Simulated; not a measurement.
## MgO$_{2}$: 5 runs along one coordinate

System: MgO$_{2}$ (P1, 3 atoms in the cell).
Method: DFT LDA, scalar-relativistic, plane waves, PAW, no spin polarisation.

The 5 runs differ only in the geometry, by a shift of atoms along one path in a fixed cell. The shift s is measured from run 3: Mg1 moves along the Cartesian direction (0.00, 0.00, 1.00). The structure derives from a Materials Project entry.

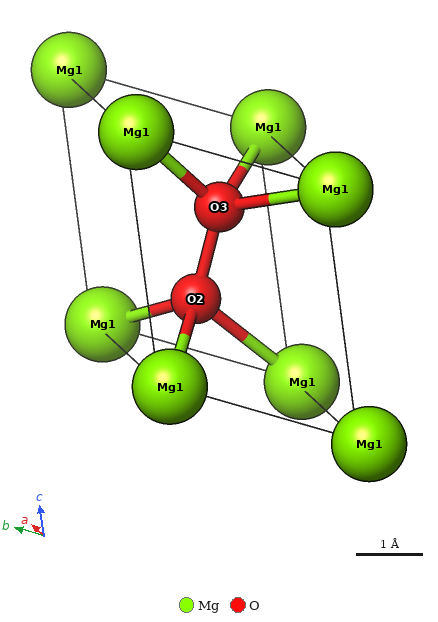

Figure 1. The structure of run 3 (ball-and-stick view of the cell of the calculation, set on other vectors, seen at an oblique angle; atoms are numbered from 1 in the order of the input).

### Input of run 3
```yaml
crystal:
  lattice:
    - [1.604761016, 0.9265092046, 3.4939788749]
    - [-1.604761016, 0.9265092046, 3.4939788749]
    - [0.0, -1.8530184092, 3.4939788749]
  atoms:
    - { symbol: Mg, position: [-0.0695028768, 0.0186232397, 0.0508796371] }
    - { symbol: O, position: [0.428786, 0.428786, 0.428786] }
    - { symbol: O, position: [0.571214, 0.571214, 0.571214] }
basis:
  ecutwfc: 420
kpoints:
  mp_grid: { grid: [12, 12, 12] }
hamiltonian:
  xc: lda
scf:
  occupations: { method: fermi_dirac, width: 0.02 }
output:
  forces: true
  stress: true
  eigenvalues: true
```

Command:
```bash
dft run input.yaml --threads 1 --pin off --max-ram 2560MiB --backend cpu --events-out ev --progress --plain --runs-dir out
```

Lattice vectors (Å) and fractional positions of run 3:
```
   1.604761    0.926509    3.493979
  -1.604761    0.926509    3.493979
   0.000000   -1.853018    3.493979
Mg -0.069503  0.018623  0.050880
O   0.428786  0.428786  0.428786
O   0.571214  0.571214  0.571214
```

Run 4 differs from it as follows:
```diff
-    - { symbol: Mg, position: [-0.0695028768, 0.0186232397, 0.0508796371] }
+    - { symbol: Mg, position: [-0.059962655, 0.0281634615, 0.0604198589] }
```

### Results, with one run withheld

| run | shift s of Mg1 (Å) | free energy per atom, from the lowest run given (meV) | pressure (GPa) | gap on the mesh (eV) | force along the path (eV/Å) |
| --- | --- | --- | --- | --- | --- |
| 1 | −0.2000 | 42.54 | −5.88 | 2.14 | 1.317 |
| 2 | −0.1000 | 9.48 | −7.13 | 2.17 | 0.650 |
| 3 | 0.0000 | 0.00 | −7.49 | 2.18 | −0.087 |
| 4 | 0.1000 | ? | ? | ? | ? |
| 5 | 0.2000 | 54.25 | −5.50 | 2.13 | −1.497 |

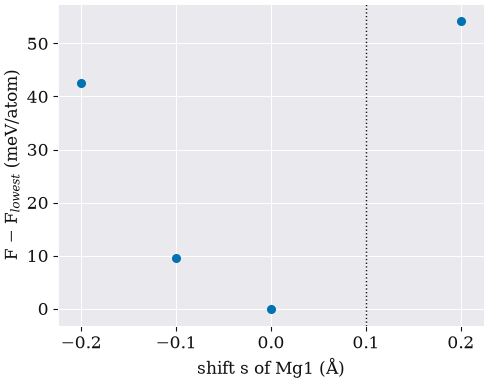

Figure 2. Free energy per atom of the runs given; the dotted line marks run 4.

Fit the runs given and predict run 4.

A quadratic polynomial in the coordinate, fitted to the 4 runs given, misses them by at most 0.18 meV per atom. With x = s + 0.0250, it reads F = 0.16288 − 31.303 x + 1207.1 x² (meV per atom). At run 4 it gives 15.11 meV per atom, and the run itself gives 15.29. The slope of the fit gives a force −dF/ds of −0.811 eV/Å along the path (summed over the atoms that move), and the printed forces give −0.825 eV/Å. The fit has its minimum at s = −0.0120 Å. The gap on the mesh lies between 2.13 eV (run 5) and 2.18 eV (run 3); run 4 has 2.17 eV. These are gaps of this functional on this mesh, which can miss the band edges; they aren't the measured gap.

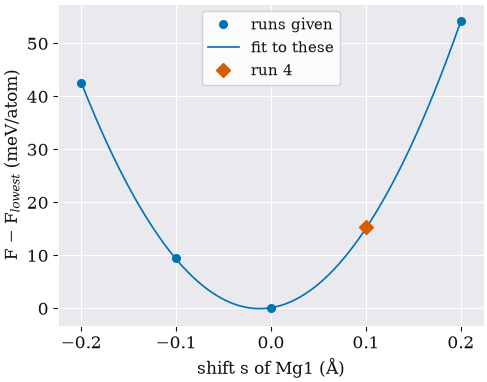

Figure 3. The fit and the withheld run.

### Output, shortened to warnings, some set-up lines, iterations and results (run 4)
```
Basis set: ecut = 420 eV, 617 PW (Γ)
Symmetry: 1 space group operations
k-points: 868 of 1728 (time reversal used)
Initial density: superposition of atomic densities (neutral atoms: chi_scale 0, normalization atom), corrected by the library's trained network
[...]
SCF iter   1: F=—  HF=-3011.939800 eV  |F-HF|=—  |Δ(HF+E_count)|=         —  Δρ=1.64e-2  dr2=8.01e-2  ethr=1.77e-3  ⟨swp⟩=6.3  Hψ=70395  notcnv=0
SCF iter   2: F=—  HF=-3011.914624 eV  |F-HF|=—  |Δ(HF+E_count)|=   2.52e-2  Δρ=7.42e-3  dr2=7.81e-3  ethr=3.64e-4  ⟨swp⟩=2.1  Hψ=27734  notcnv=0
SCF iter   3: F=—  HF=-3011.911543 eV  |F-HF|=—  |Δ(HF+E_count)|=   3.08e-3  Δρ=1.93e-3  dr2=4.86e-4  ethr=3.55e-5  ⟨swp⟩=2.5  Hψ=21942  notcnv=0
SCF iter   4: F=—  HF=-3011.911340 eV  |F-HF|=—  |Δ(HF+E_count)|=   2.03e-4  Δρ=6.63e-4  dr2=8.93e-5  ethr=2.21e-6  ⟨swp⟩=3.0  Hψ=22497  notcnv=0
SCF iter   5: F=—  HF=-3011.911326 eV  |F-HF|=—  |Δ(HF+E_count)|=   1.38e-5  Δρ=3.18e-4  dr2=2.23e-5  ethr=4.06e-7  ⟨swp⟩=2.0  Hψ=17820  notcnv=0
SCF iter   6: F=—  HF=-3011.911322 eV  |F-HF|=—  |Δ(HF+E_count)|=   4.24e-6  Δρ=9.93e-5  dr2=2.13e-6  ethr=1.01e-7  ⟨swp⟩=1.1  Hψ=13377  notcnv=0
SCF iter   7: F=-3011.911322 eV  HF=-3011.911322 eV  |F-HF|=3.49e-8  |Δ(HF+E_count)|=   3.25e-7  Δρ=1.44e-5  dr2=4.37e-8  ethr=4.55e-10  ⟨swp⟩=3.6  Hψ=51278  notcnv=0
SCF 1 converged in 7 iterations: F = -3011.911322 eV  dr2 = 4.37e-8
SCF converged after 7 iterations
Free energy (F): -3011.911322 eV
Harris-Foulkes:  -3011.911322 eV  (|F-HF|=3.49e-8)
Internal energy: -3011.911322 eV  (E = F + TS)
E sigma→0 (E₀):  -3011.911322 eV
Fermi energy:    7.148418 eV
--- Per-component energies (eV) ---
  E_band       = -359.658133
  E_kinetic    = 424.048377
  E_local      = -2155.323934  (includes V_loc(G=0)·N_el)
  E_nonlocal   = 196.149357
  E_hartree    = 749.730857
  E_xc         = -173.619299
  E_vxc        = -223.680976  (∫ρ·V_xc dr)
  E_paw        = -564.255586  (= ΣΔE_a)
  E_vpaw       = -100.315206  (= ΣTr[D̂ρ^β])
  E_aug_tail   = 0.004981  (compensation charges beyond the density's cutoff)
  E_ewald      = -1488.990397
  E_core_change = 0.344322  (= ΣΔE_core)
  E_smearing   = -0.000000  (= −TS)
  E_closure    = -0.000000  (closes the sum)
  Σ components = -3011.911322   (vs F -3011.911322, Δ=0.00e0)
--- Forces (eV/Å), atoms counted from 1 ---
  atom   1  Mg     1.27816165     1.09059431    -0.82504536
  atom   2  O     -1.10547310    -0.72926557     1.14345647
  atom   3  O     -0.17267781    -0.36132656    -0.31878204
  max |Σ_I F_I| component: 3.71e-4 eV/Å
--- Stress (GPa, compression-positive) ---
       -2.953735       3.147951      -4.146496
        3.147951      -6.900004      -1.476883
       -4.146505      -1.476887     -10.954827
  P = ⅓ Tr σ = -6.9362 GPa (-69.362 kbar)
```

Run times: 5 timed runs behind this (LDA single point; inputs of 3 atoms) took 37 to 44 s of wall time each (median 39 s), on one thread of Arm Neoverse V1. The hosts were shared, and the program was a development build.
